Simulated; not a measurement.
**BH₄ (doublet): one geometry, many settings at distance B1–H4 along a hydrogen transfer = 1.568 Å**

What do other methods and options give for BH₄ (doublet) at this geometry, and how long do they take?

Method: the settings change from run to run; program: unnamed code, Gaussian basis.

7 further runs of the same task are left out: 4 that didn't finish, 3 set aside as unsound or not needed.

## 1. The system

The geometry derives from fragments relaxed apart (PBE0/def2-TZVP) and kept rigid, so it is no stationary point. A hydrogen atom is moved between rigid fragments.

5 atoms, charge 0, spin multiplicity 2.

Atoms are counted from 1 here; the program's logs count them from 0.

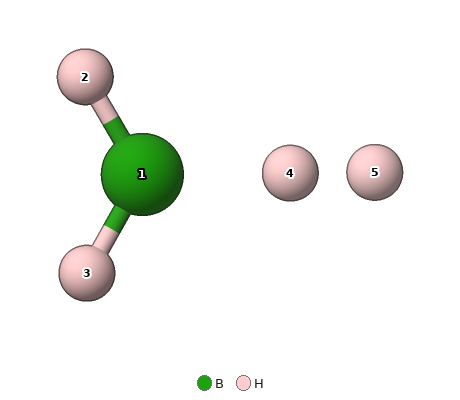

The structure; boron green, hydrogen pink; atoms are numbered from 1 in the order of the file.

## 2. NEVPT4(SD)(3,2)/def2-SVP

in.yaml

```yaml
crystal:
  periodic: [false, false, false]
  atoms:
    - {symbol: B, position_ang: [-0.192691, 0.000000, 0.000000]}
    - {symbol: H, position_ang: [-0.789424, 1.033571, 0.000000]}
    - {symbol: H, position_ang: [-0.789424, -1.033571, 0.000000]}
    - {symbol: H, position_ang: [1.375309, 0.000000, 0.000000]}
    - {symbol: H, position_ang: [2.270309, 0.000000, 0.000000]}
basis:
  gaussian: {orbitals: def2-SVP}
magnetization: {spin_polarized: false, initial_magnetization: 1}
correlation: {method: fic_nevpt4_sd, electrons: outside_noble_gas, active_space: {window: {electrons: 3, orbitals: 2}}}
```

Run with:

```console
$ dft run in.yaml --threads 1 --pin off --events-out ev --progress --plain --max-ram 2393MiB
```

Output:

```text
Functional definition: HF
  name "HF"
  cite "Fock, Z. Phys. 61, 126 (1930) doi:10.1007/BF01340294"
  parent pbe
  exchange = exact_x
  correlation = 0
355 factors; integrals over basis functions are off by at most 1.4e-3 eV
mean field evaluation 1: about -729.2837 eV, gradient 9.3e0 eV
mean field evaluation 2: about -729.2840 eV, gradient 9.3e0 eV
mean field evaluation 4: about -729.9058 eV, gradient 6.0e-1 eV
mean field evaluation 8: about -729.9091 eV, gradient 2.5e-3 eV
mean field evaluation 16: about -729.9065 eV, gradient 6.8e-1 eV
mean field -729.90909260 eV, -26.8236644030 hartree, gradient 3.3e-6 eV, S^2 0.750000; 2 other end points of the search recorded, 0 dependent functions left out
reference -729.90909260 eV, -26.8236644030 hartree; 5, 4 occupied and 29, 30 virtual orbitals, 355 factors
state -729.90909260 eV, -26.8236644030 hartree
state -729.90909260 eV, -26.8236644030 hartree; corrected -733.61387860 eV, -26.9598127773 hartree
WARN: 1 active orbitals are nearly empty or full. The corrections depend on them more than the energy does, and are more stable in an active space without them
Total energy: -733.61387860 eV, -26.9598127773 hartree
```

It took 0.33 s on 1 thread of Arm Neoverse V2, shared host.

From the report: 1 determinant; active occupations 2.00, 1.00. The report marks this result as in doubt.

## 3. BCCD(T) on ROHF/6-31G

Edit in.yaml of step 2 so:

```diff
@@ -9,4 +9,5 @@
 basis:
-  gaussian: {orbitals: def2-SVP}
+  gaussian: {orbitals: 6-31G}
 magnetization: {spin_polarized: false, initial_magnetization: 1}
-correlation: {method: fic_nevpt4_sd, electrons: outside_noble_gas, active_space: {window: {electrons: 3, orbitals: 2}}}
+hamiltonian: {pseudopotentials: {relativity: scalar}}
+correlation: {method: bccd_t, electrons: all}
```

Same command.

Output:

```text
Functional definition: HF
  name "HF"
  cite "Fock, Z. Phys. 61, 126 (1930) doi:10.1007/BF01340294"
  parent pbe
  exchange = exact_x
  correlation = 0
254 factors; integrals over basis functions are off by at most 6.0e-4 eV
mean field evaluation 1: about -729.6549 eV, gradient 8.9e0 eV
mean field evaluation 2: about -729.6508 eV, gradient 8.8e0 eV
mean field evaluation 4: about -730.2290 eV, gradient 6.6e-1 eV
mean field evaluation 8: about -730.2327 eV, gradient 9.0e-3 eV
mean field evaluation 16: about -730.2377 eV, gradient 1.5e-1 eV
mean field evaluation 32: about -729.0499 eV, gradient 9.6e-5 eV
mean field -730.23272373 eV, -26.8355576276 hartree, gradient 1.7e-6 eV, S^2 0.750000; 3 other end points of the search recorded, 0 dependent functions left out
determinant -730.23272373 eV, -26.8355576276 hartree, with singles and doubles -732.69681826 eV, -26.9261114311 hartree
determinant -729.04986725 eV, -26.7920884538 hartree, with singles and doubles -731.66648736 eV, -26.8882474693 hartree
reference -730.23272373 eV, -26.8355576276 hartree; 5, 4 occupied and 12, 13 virtual orbitals, 254 factors
second order -1.73698869 eV of doubles, -0.10187143 eV of singles
cycle   1  -2.46782220 eV  change   -3.7e-3 eV  update   4.8e-3
cycle   2  -2.46611024 eV  change    1.7e-3 eV  update   2.1e-3
cycle   3  -2.46463680 eV  change    1.5e-3 eV  update   1.1e-3
cycle   4  -2.46416800 eV  change    4.7e-4 eV  update   3.1e-4
cycle   5  -2.46413780 eV  change    3.0e-5 eV  update   9.0e-5
cycle   6  -2.46416138 eV  change   -2.4e-5 eV  update   3.7e-5
cycle   7  -2.46418028 eV  change   -1.9e-5 eV  update   1.2e-5
cycle   8  -2.46418524 eV  change   -5.0e-6 eV  update   2.6e-6
perturbative correction -0.02898683 eV, -0.0010652463 hartree
Total energy: -732.72589580 eV, -26.9271800111 hartree
Relativity: scalar
```

Wall time 0.36 s (1 thread of Arm Neoverse V2, shared host).

From the report: correlation -2.4932 eV; largest double amplitude 0.07.

## 4. BCCD(T)/def2-SVP

Edit in.yaml of step 3 so:

```diff
@@ -9,5 +9,5 @@
 basis:
-  gaussian: {orbitals: 6-31G}
-magnetization: {spin_polarized: false, initial_magnetization: 1}
-hamiltonian: {pseudopotentials: {relativity: scalar}}
-correlation: {method: bccd_t, electrons: all}
+  gaussian: {orbitals: def2-SVP, fitting: {mean_field: def2-universal-jkfit}}
+magnetization: {spin_polarized: true, initial_magnetization: 1}
+hamiltonian: {xc: {name: r2SCAN}}
+correlation: {method: bccd_t, electrons: valence}
```

Launched as before.

Output:

```text
Functional definition: r2SCAN
  name "r2SCAN"
  cite "Furness, Kaplan, Ning, Perdew & Sun, J. Phys. Chem. Lett. 11, 8208 (2020) doi:10.1021/acs.jpclett.0c02405"
  cite "Furness, Kaplan, Ning, Perdew & Sun, J. Phys. Chem. Lett. 11, 9248 (2020) doi:10.1021/acs.jpclett.0c03077"
  parent r2scan
  parameter k0 = 0.174
  parameter k1 = 0.065
  parameter a1 = 4.9479
  exchange = r2scan_x(k0 = k0, k1 = k1, a1 = a1)
  correlation = r2scan_c
147 factors; integrals over basis functions are off by at most 3.2e-1 eV
mean field evaluation 1: about -735.3332 eV, gradient 7.5e0 eV
mean field evaluation 2: about -735.3338 eV, gradient 7.5e0 eV
mean field evaluation 4: about -735.8549 eV, gradient 1.4e0 eV
mean field evaluation 8: about -735.8712 eV, gradient 7.9e-3 eV
mean field evaluation 16: about -734.2268 eV, gradient 7.6e0 eV
mean field evaluation 32: about -735.2208 eV, gradient 5.0e0 eV
mean field -735.87118817 eV, -27.0427673739 hartree, gradient 6.4e-6 eV, S^2 0.760156; 7 other end points of the search recorded, 0 dependent functions left out
1 core orbitals not correlated: weight in the atoms' cores, before any rotation towards them, 1.000 or more for the frozen orbitals, at most 0.000 for the correlated occupied ones
reference -729.99697713 eV, -26.8268941000 hartree; 4, 3 occupied and 29, 30 virtual orbitals, 147 factors
second order -2.81416937 eV of doubles, -0.08970722 eV of singles
cycle   1  -3.40967745 eV  change   -5.1e-1 eV  update   4.7e-2
cycle   2  -3.58734063 eV  change   -1.8e-1 eV  update   1.7e-2
cycle   3  -3.60305558 eV  change   -1.6e-2 eV  update   5.6e-3
cycle   4  -3.60381031 eV  change   -7.5e-4 eV  update   2.0e-3
cycle   5  -3.60390673 eV  change   -9.6e-5 eV  update   5.8e-4
cycle   6  -3.60394446 eV  change   -3.8e-5 eV  update   1.2e-4
cycle   7  -3.60396191 eV  change   -1.7e-5 eV  update   4.4e-5
cycle   8  -3.60396477 eV  change   -2.9e-6 eV  update   2.1e-5
cycle   9  -3.60396016 eV  change    4.6e-6 eV  update   8.2e-6
perturbative correction -0.05636171 eV, -0.0020712547 hartree
Total energy: -733.65729901 eV, -26.9614084477 hartree
```

Wall time 2.6 s (1 thread of Arm Neoverse V2, shared host).

From the report: ⟨S²⟩ of the determinant 0.760 (pure doublet: 0.75); correlation -3.6603 eV; largest double amplitude 0.04.

## 5. BCCD on UHF/def2-TZVP

Edit in.yaml of step 4 so:

```diff
@@ -9,5 +9,5 @@
 basis:
-  gaussian: {orbitals: def2-SVP, fitting: {mean_field: def2-universal-jkfit}}
+  gaussian: {orbitals: def2-TZVP}
 magnetization: {spin_polarized: true, initial_magnetization: 1}
-hamiltonian: {xc: {name: r2SCAN}}
-correlation: {method: bccd_t, electrons: valence}
+correlation: {method: bccd, electrons: valence}
+output: {forces: true}
```

Same command.

Output:

```text
Functional definition: HF
  name "HF"
  cite "Fock, Z. Phys. 61, 126 (1930) doi:10.1007/BF01340294"
  parent pbe
  exchange = exact_x
  correlation = 0
396 factors; integrals over basis functions are off by at most 1.5e-3 eV
mean field evaluation 1: about -730.1143 eV, gradient 8.1e0 eV
mean field evaluation 2: about -730.1146 eV, gradient 8.1e0 eV
mean field evaluation 4: about -730.9744 eV, gradient 9.3e-1 eV
mean field evaluation 8: about -730.9919 eV, gradient 6.1e-4 eV
mean field evaluation 16: about -730.9915 eV, gradient 1.3e-1 eV
mean field evaluation 32: about -729.6991 eV, gradient 5.3e-2 eV
mean field -730.99194303 eV, -26.8634584222 hartree, gradient 9.7e-7 eV, S^2 0.780913; 3 other end points of the search recorded, 0 dependent functions left out
determinant -730.99194303 eV, -26.8634584222 hartree, with singles and doubles -734.89657215 eV, -27.0069508957 hartree
determinant -729.69924202 eV, -26.8159525364 hartree, with singles and doubles -733.87781028 eV, -26.9695120875 hartree
1 core orbitals not correlated: weight in the atoms' cores, before any rotation towards them, 1.000 or more for the frozen orbitals, at most 0.000 for the correlated occupied ones
reference -730.99194303 eV, -26.8634584222 hartree; 4, 3 occupied and 50, 51 virtual orbitals, 396 factors
second order -3.06499466 eV of doubles, -0.00000000 eV of singles
cycle   1  -3.83634139 eV  change   -2.2e-1 eV  update   1.7e-2
cycle   2  -3.83910527 eV  change   -2.8e-3 eV  update   4.9e-3
cycle   3  -3.84128684 eV  change   -2.2e-3 eV  update   1.8e-3
cycle   4  -3.84187301 eV  change   -5.9e-4 eV  update   5.1e-4
cycle   5  -3.84191621 eV  change   -4.3e-5 eV  update   1.7e-4
cycle   6  -3.84196781 eV  change   -5.2e-5 eV  update   5.4e-5
cycle   7  -3.84198935 eV  change   -2.2e-5 eV  update   1.6e-5
cycle   8  -3.84199201 eV  change   -2.7e-6 eV  update   6.3e-6
cycle   9  -3.84199123 eV  change    7.7e-7 eV  update   2.7e-6
cycle  10  -3.84199072 eV  change    5.1e-7 eV  update   1.1e-6
cycle  11  -3.84199056 eV  change    1.7e-7 eV  update   4.1e-7
the calculation of the forces begins
Total energy: -734.83393359 eV, -27.0046489710 hartree
Atom 0 at    -0.192691     0.000000     0.000000 Å, force    -0.537158    -0.000000    -0.000000 eV/Å
Atom 1 at    -0.789424     1.033571     0.000000 Å, force     0.219592     0.111298     0.000000 eV/Å
Atom 2 at    -0.789424    -1.033571     0.000000 Å, force     0.219592    -0.111298     0.000000 eV/Å
Atom 3 at     1.375309     0.000000     0.000000 Å, force     0.398036     0.000000     0.000000 eV/Å
Atom 4 at     2.270309     0.000000     0.000000 Å, force    -0.300063    -0.000000     0.000000 eV/Å
Dipole moment:    -0.158031     0.000000     0.000000 e Å
```

Wall time 3 s (1 thread of Arm Neoverse V2, shared host); peak memory 0.25 GiB.

From the report: ⟨S²⟩ of the determinant 0.781 (pure doublet: 0.75); correlation -3.8420 eV; largest double amplitude 0.05.

## 6. The runs in one table

 † marks a result that the program doubts.

```csv
level,correlated,functions,energy (eV),time
"NEVPT4(SD)(3,2)/def2-SVP †",outside noble gas,34,-733.6139,0.33 s
BCCD(T) on ROHF/6-31G (relativity set),all,17,-732.7259,0.36 s
BCCD(T)/def2-SVP (on r2SCAN orbitals),valence,34,-733.6573,2.6 s
BCCD on UHF/def2-TZVP,valence,55,-734.8339,3 s
```

## 7. Outcome

```
quantity                               value
    runs                                   4
quickest  NEVPT4(SD)(3,2)/def2-SVP †, 0.33 s
 slowest          BCCD on UHF/def2-TZVP, 3 s
```

Total energies in different bases, with other cores or another treatment of relativity can't be set against each other. BCCD on UHF/def2-TZVP took 9 times as long as NEVPT4(SD)(3,2)/def2-SVP †; the jobs differ in more than the method.
